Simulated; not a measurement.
**Na3Al: a listed cell, distorted in several ways**

How do energy, forces, pressure and gap of Na3Al change under swapped elements, distortions that keep the symmetry? Each case is one self-consistent run.

Method: DFT PBE, scalar-relativistic, plane waves, PAW.

## 1. The starting structure

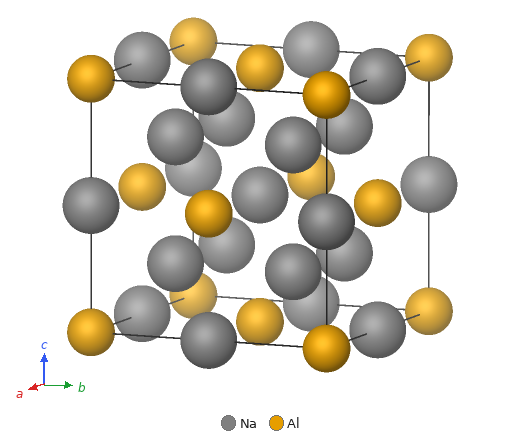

Start, viewed slightly off an axis; sodium grey, aluminium amber. Atoms on the faces are drawn again on the opposite ones. The cell drawn here is the conventional one.

Coordinates:

```
Na Al
1.0
     0.00000    3.83300    3.83300
     3.83300    0.00000    3.83300
     3.83300    3.83300    0.00000
Na Al
3 1
Direct
  0.25000 0.25000 0.25000
  0.75000 0.75000 0.75000
  0.50000 0.50000 0.50000
  0.00000 0.00000 0.00000
```

The structure comes from the Materials Project (structure only).

## 2. A change within the space group

What differs from the listed cell: strain xx, yy, zz, yz, xz, xy = +2.8, +2.8, +2.8, +0.0, +0.0, +0.0 %.

The input, input.yaml:

```yaml
crystal:
  lattice:
    - [0.0, 3.9407880725, 3.9407880725]
    - [3.9407880725, 0.0, 3.9407880725]
    - [3.9407880725, 3.9407880725, 0.0]
  atoms:
    - { symbol: Na, position: [0.25, 0.25, 0.25] }
    - { symbol: Na, position: [0.75, 0.75, 0.75] }
    - { symbol: Na, position: [0.5, 0.5, 0.5] }
    - { symbol: Al, position: [0.0, 0.0, 0.0] }
basis:
  ecutwfc: 420
kpoints:
  mp_grid: { grid: [10, 10, 10] }
hamiltonian:
  xc: pbe
scf:
  occupations: { method: gaussian, width: 0.1 }
output:
  forces: true
  stress: true
  eigenvalues: true
```

On the command line:

```sh
> dft run input.yaml --threads 1 --pin off --max-ram 1331MiB --backend cpu --events-out ev --progress --plain --runs-dir out
```

Standard output, shortened:

```text
Warning: RAYON_NUM_THREADS=1 ignored (pool sized by the plan → 1); use --threads N
[...]
Pseudopotentials: kind: paw
Pseudopotential: Na, paw, valence charge 9, recommended cutoff 420 eV (normal), Na.paw
Pseudopotential: Al, paw, valence charge 3, recommended cutoff 420 eV (normal), Al.paw
Functional definition: PBE
[...]
Crystal: 4 atoms, lattice volume = 122.399 Å³
Basis set: ecut = 420 eV, 2421 PW (Γ), exchange–correlation on 80×80×80 points (8 copies of the dense FFT grid, shifted against one another)
Bands: 19, of which v1, the nominal top of the filled ones, is band 15 counted from 1 (14 counted from 0)
Symmetry: 48 space group operations
Space group: Fm-3m (ITA 225), of the structure as read, at distance tolerance 5.0e-5 Å
k-points: 47 of 1000
[...]
SCF iter   1: F=—  HF=-4996.050967 eV  |F-HF|=—  |Δ(HF+E_count)|=         —  Δρ=7.58e-4  dr2=5.35e-4  ethr=1.77e-3  ⟨swp⟩=5.7  Hψ=4086  notcnv=0
[...]
SCF iter   6: F=-4996.050207 eV  HF=-4996.050207 eV  |F-HF|=7.92e-8  |Δ(HF+E_count)|=   8.99e-7  Δρ=1.04e-5  dr2=7.02e-8  ethr=3.33e-10  ⟨swp⟩=3.5  Hψ=3652  notcnv=0
[...]
SCF converged after 6 iterations
Free energy (F): -4996.050207 eV
[...]
E sigma→0 (E₀):  -4996.044413 eV
Entropy (-TS):   -0.011588 eV (-2.897 meV/atom)
Fermi energy:    2.411750 eV
[...]
--- Forces (eV/Å), atoms counted from 1 ---
  atom   1  Na     0.00000000    -0.00000000    -0.00000000
  atom   2  Na    -0.00000000    -0.00000000    -0.00000000
  atom   3  Na     0.00000000    -0.00000000     0.00000000
  atom   4  Al    -0.00000000    -0.00000000     0.00000000
[...]
--- Stress (GPa, compression-positive) ---
       -0.996855      -0.000000       0.000000
        0.000000      -0.996855       0.000000
       -0.000000      -0.000000      -0.996855
  P = ⅓ Tr σ = -0.9969 GPa (-9.969 kbar)
--- Band table (eV; the first three rows and the last of 47) ---
  k-point 0: bands = ["-50.4589", "-50.0341", "-50.0332", "-22.3800", "-22.3800", "-22.3800", "-21.9613", "-21.9613", "-21.9613", "-21.9516", "-21.9516", "-21.9516", "-2.8327", "3.4419", "3.4419", "3.4419", "3.6128", "5.5324", "5.5324"]
[...]
```

Wall time 9.2 s (1 thread of an x86-64 CPU, shared host); peak memory 0.42 GiB.

## 3. Variant: preconditioner ldos

Edit input.yaml of step 2 so:

```diff
@@ -18,5 +18,6 @@
   occupations: { method: gaussian, width: 0.1 }
+  mixing: { preconditioner: ldos }
 output:
   forces: true
+  eigenvalues: true
   stress: true
-  eigenvalues: true
```

On the command line:

```sh
> dft run input.yaml --threads 1 --pin off --max-ram 1331MiB --backend cpu --events-out ev --progress --plain --runs-dir out
```

Standard output, shortened:

```text
Warning: RAYON_NUM_THREADS=1 ignored (pool sized by the plan → 1); use --threads N
[...]
[... 4 set-up lines as earlier in the session ...]
[...]
Crystal: 4 atoms, lattice volume = 122.399 Å³
Basis set: ecut = 420 eV, 2421 PW (Γ), exchange–correlation on 80×80×80 points (8 copies of the dense FFT grid, shifted against one another)
Bands: 19, of which v1, the nominal top of the filled ones, is band 15 counted from 1 (14 counted from 0)
[... 2 set-up lines as earlier in the session ...]
k-points: 47 of 1000
[...]
SCF iter   1: F=—  HF=-4996.050967 eV  |F-HF|=—  |Δ(HF+E_count)|=         —  Δρ=7.58e-4  dr2=5.35e-4  ethr=1.77e-3  ⟨swp⟩=5.7  Hψ=4086  notcnv=0
[...]
SCF converged after 6 iterations
Free energy (F): -4996.050207 eV
[...]
E sigma→0 (E₀):  -4996.044413 eV
Entropy (-TS):   -0.011588 eV (-2.897 meV/atom)
Fermi energy:    2.411773 eV
[...]
--- Forces (eV/Å), atoms counted from 1 ---
  atom   1  Na     0.00000000    -0.00000000    -0.00000000
  atom   2  Na     0.00000000    -0.00000000    -0.00000000
  atom   3  Na     0.00000000    -0.00000000    -0.00000000
  atom   4  Al    -0.00000000    -0.00000000    -0.00000000
[...]
--- Stress (GPa, compression-positive) ---
       -0.996821       0.000000       0.000000
       -0.000000      -0.996821      -0.000000
        0.000000       0.000000      -0.996821
  P = ⅓ Tr σ = -0.9968 GPa (-9.968 kbar)
--- Band table (eV; the first three rows and the last of 47) ---
  k-point 0: bands = ["-50.4593", "-50.0343", "-50.0335", "-22.3804", "-22.3804", "-22.3804", "-21.9616", "-21.9616", "-21.9616", "-21.9518", "-21.9518", "-21.9518", "-2.8327", "3.4419", "3.4419", "3.4419", "3.6128", "5.5324", "5.5324"]
[...]
```

It took 9.1 s on 1 thread of an x86-64 CPU, shared host; peak memory 0.42 GiB.

| run | ending | energy change | pressure (GPa) | gap (eV) | force (eV/Å) | cycles | time |
| --- | --- | --- | --- | --- | --- | --- | --- |
| step 2 | converged | 0 | -1.0 | 0.00 | 0.00 | 6 | 9.2 s |
| variant | converged | 0.0 meV/atom | -1.0 | 0.00 | 0.00 | 6 | 9.1 s |

Energy and cycle count are those of the reference, so the change (mixing) left the result and the number of cycles as they were.

## 4. Substitution of an element, cell strained: Al → B, first probe

What differs from the listed cell: B takes all sites of Al, and lengths are scaled by 0.964 as a first guess of the size; strain xx, yy, zz, yz, xz, xy = -2.2, -2.2, -2.2, +0.0, +0.0, +0.0 %.

The input, input.yaml:

```yaml
crystal:
  lattice:
    - [0.0, 3.6129038201, 3.6129038201]
    - [3.6129038201, 0.0, 3.6129038201]
    - [3.6129038201, 3.6129038201, 0.0]
  atoms:
    - { symbol: Na, position: [0.25, 0.25, 0.25] }
    - { symbol: Na, position: [0.75, 0.75, 0.75] }
    - { symbol: Na, position: [0.5, 0.5, 0.5] }
    - { symbol: B, position: [0.0, 0.0, 0.0] }
basis:
  ecutwfc: 420
kpoints:
  mp_grid: { grid: [4, 4, 4] }
hamiltonian:
  xc: pbe
scf:
  occupations: { method: gaussian, width: 0.1 }
output:
  forces: true
  stress: true
  eigenvalues: true
```

On the command line:

```sh
> dft run input.yaml --threads 1 --pin off --max-ram 1331MiB --backend cpu --events-out ev --progress --plain --runs-dir out
```

Standard output, shortened:

```text
[...]
SCF converged after 6 iterations
Free energy (F): -4611.875565 eV
[...]
E sigma→0 (E₀):  -4611.863653 eV
Entropy (-TS):   -0.023824 eV (-5.956 meV/atom)
Fermi energy:    2.994125 eV
[...]
--- Forces (eV/Å), atoms counted from 1 ---
  atom   1  Na    -0.00000000     0.00000000     0.00000000
  atom   2  Na    -0.00000000     0.00000000     0.00000000
  atom   3  Na     0.00000000    -0.00000000    -0.00000000
  atom   4  B     -0.00000000     0.00000000     0.00000000
[...]
--- Stress (GPa, compression-positive) ---
       -1.561790       0.000000       0.000000
        0.000000      -1.561790      -0.000000
        0.000000       0.000000      -1.561790
  P = ⅓ Tr σ = -1.5618 GPa (-15.618 kbar)
--- Band table (eV; the first three rows and the last of 8) ---
  k-point 0: bands = ["-50.1244", "-49.4024", "-49.3995", "-22.0494", "-22.0494", "-22.0494", "-21.3375", "-21.3375", "-21.3375", "-21.3136", "-21.3136", "-21.3136", "-3.0685", "3.4702", "3.6096", "3.6096", "3.6096", "7.4253", "7.4253"]
[...]
```

It took 2.2 s on 1 thread of an x86-64 CPU, shared host; peak memory 0.32 GiB.

## 5. One element swapped, cell strained: Al → B

Edit input.yaml of step 4 so:

```diff
@@ -13,3 +13,3 @@
 kpoints:
-  mp_grid: { grid: [4, 4, 4] }
+  mp_grid: { grid: [10, 10, 10] }
 hamiltonian:
```

On the command line:

```sh
> dft run input.yaml --threads 1 --pin off --max-ram 1331MiB --backend cpu --events-out ev --progress --plain --runs-dir out
```

Standard output, shortened:

```text
Warning: RAYON_NUM_THREADS=1 ignored (pool sized by the plan → 1); use --threads N
[...]
[... 2 set-up lines as earlier in the session ...]
Pseudopotential: B, paw, valence charge 3, recommended cutoff 420 eV (normal), B.paw
[... 1 set-up line as earlier in the session ...]
[...]
Crystal: 4 atoms, lattice volume = 94.319 Å³
Basis set: ecut = 420 eV, 1837 PW (Γ), exchange–correlation on 72×72×72 points (8 copies of the dense FFT grid, shifted against one another)
Bands: 19, of which v1, the nominal top of the filled ones, is band 15 counted from 1 (14 counted from 0)
[... 1 set-up line as earlier in the session ...]
Space group: Fm-3m (ITA 225), of the structure as read, at distance tolerance 4.6e-5 Å
k-points: 47 of 1000
[...]
SCF iter   1: F=—  HF=-4611.804901 eV  |F-HF|=—  |Δ(HF+E_count)|=         —  Δρ=9.08e-4  dr2=1.73e-3  ethr=1.77e-3  ⟨swp⟩=4.7  Hψ=3650  notcnv=0
[...]
SCF converged after 7 iterations
Free energy (F): -4611.803491 eV
[...]
E sigma→0 (E₀):  -4611.795811 eV
Entropy (-TS):   -0.015360 eV (-3.840 meV/atom)
Fermi energy:    2.899199 eV
[...]
--- Forces (eV/Å), atoms counted from 1 ---
  atom   1  Na     0.00000000    -0.00000000    -0.00000000
  atom   2  Na     0.00000000     0.00000000    -0.00000000
  atom   3  Na     0.00000000    -0.00000000     0.00000000
  atom   4  B     -0.00000000     0.00000000     0.00000000
[...]
--- Stress (GPa, compression-positive) ---
       -1.384884       0.000000      -0.000000
        0.000000      -1.384884      -0.000000
        0.000000       0.000000      -1.384884
  P = ⅓ Tr σ = -1.3849 GPa (-13.849 kbar)
--- Band table (eV; the first three rows and the last of 47) ---
  k-point 0: bands = ["-50.0993", "-49.4110", "-49.4080", "-22.0248", "-22.0248", "-22.0248", "-21.3460", "-21.3460", "-21.3460", "-21.3220", "-21.3220", "-21.3220", "-3.0678", "3.4718", "3.6110", "3.6110", "3.6110", "7.4246", "7.4246"]
[...]
```

Wall time 7.5 s (1 thread of an x86-64 CPU, shared host); peak memory 0.39 GiB.

## 6. A change within the space group

The change: strain xx, yy, zz, yz, xz, xy = +4.8, +4.8, +4.8, +0.0, +0.0, +0.0 %.

The input, input.yaml:

```yaml
crystal:
  lattice:
    - [0.0, 4.0166432216, 4.0166432216]
    - [4.0166432216, 0.0, 4.0166432216]
    - [4.0166432216, 4.0166432216, 0.0]
  atoms:
    - { symbol: Na, position: [0.25, 0.25, 0.25] }
    - { symbol: Na, position: [0.75, 0.75, 0.75] }
    - { symbol: Na, position: [0.5, 0.5, 0.5] }
    - { symbol: Al, position: [0.0, 0.0, 0.0] }
basis:
  ecutwfc: 420
kpoints:
  mp_grid: { grid: [10, 10, 10] }
hamiltonian:
  xc: pbe
scf:
  occupations: { method: gaussian, width: 0.1 }
output:
  forces: true
  stress: true
  eigenvalues: true
  populations: true
```

On the command line:

```sh
> dft run input.yaml --threads 1 --pin off --max-ram 1331MiB --backend cpu --events-out ev --progress --plain --runs-dir out
```

Standard output, shortened:

```text
Warning: RAYON_NUM_THREADS=1 ignored (pool sized by the plan → 1); use --threads N
[...]
[... 4 set-up lines as earlier in the session ...]
[...]
Crystal: 4 atoms, lattice volume = 129.604 Å³
Basis set: ecut = 420 eV, 2637 PW (Γ), exchange–correlation on 80×80×80 points (8 copies of the dense FFT grid, shifted against one another)
Bands: 19, of which v1, the nominal top of the filled ones, is band 15 counted from 1 (14 counted from 0)
[... 1 set-up line as earlier in the session ...]
Space group: Fm-3m (ITA 225), of the structure as read, at distance tolerance 5.1e-5 Å
k-points: 47 of 1000
[...]
SCF iter   1: F=—  HF=-4995.993559 eV  |F-HF|=—  |Δ(HF+E_count)|=         —  Δρ=7.97e-4  dr2=1.03e-3  ethr=1.77e-3  ⟨swp⟩=5.8  Hψ=4104  notcnv=0
[...]
Entropy (-TS):   -0.011934 eV (-2.983 meV/atom)
Fermi energy:    2.139691 eV
[...]
--- Forces (eV/Å), atoms counted from 1 ---
  atom   1  Na    -0.00000000     0.00000000     0.00000000
  atom   2  Na    -0.00000000     0.00000000    -0.00000000
  atom   3  Na     0.00000000     0.00000000    -0.00000000
  atom   4  Al    -0.00000000     0.00000000    -0.00000000
[...]
--- Stress (GPa, compression-positive) ---
       -1.530231       0.000000      -0.000000
       -0.000000      -1.530231       0.000000
       -0.000000      -0.000000      -1.530231
  P = ⅓ Tr σ = -1.5302 GPa (-15.302 kbar)
--- Band table (eV; the first three rows and the last of 47) ---
  k-point 0: bands = ["-50.7884", "-50.3806", "-50.3800", "-22.7082", "-22.7082", "-22.7082", "-22.3055", "-22.3055", "-22.3055", "-22.2977", "-22.2977", "-22.2977", "-2.9904", "3.0961", "3.1284", "3.1284", "3.1284", "5.1758", "5.1758"]
[...]
--- Löwdin populations: 4 sites ---
  site symbol       q [e]
     0     Na      8.5811
     1     Na      8.5811
     2     Na      8.6064
     3     Al      4.1354
  spilling = 0.003201 (of n_electrons = 30.000000)
```

Run time: 12 s. Hardware: 1 thread of an x86-64 CPU, shared host; peak memory 0.42 GiB.

Per atom:

| atom | Löwdin electrons |
| --- | --- |
| Na1 | 8.58 |
| Na2 | 8.58 |
| Na3 | 8.61 |
| Al4 | 4.14 |

## 7. All points side by side

```
step                                        case  energy (meV/atom)  pressure (GPa)  largest force (eV/Å)  gap on the mesh (eV)
   2             a change within the space group               +0.0            -1.0                  0.00                  0.00
   5  one element swapped, cell strained: Al → B                n/a            -1.4                  0.00                  0.00
   6             a change within the space group              +14.4            -1.5                  0.00                  0.00
```

Energies are counted from step 2, with the smearing taken to zero. Other atoms or functionals have another zero of energy (n/a). A gap of 0.00 means none on the mesh at this level.

What this shows: The distorted cells of the listed formula and level show no gap on the mesh.
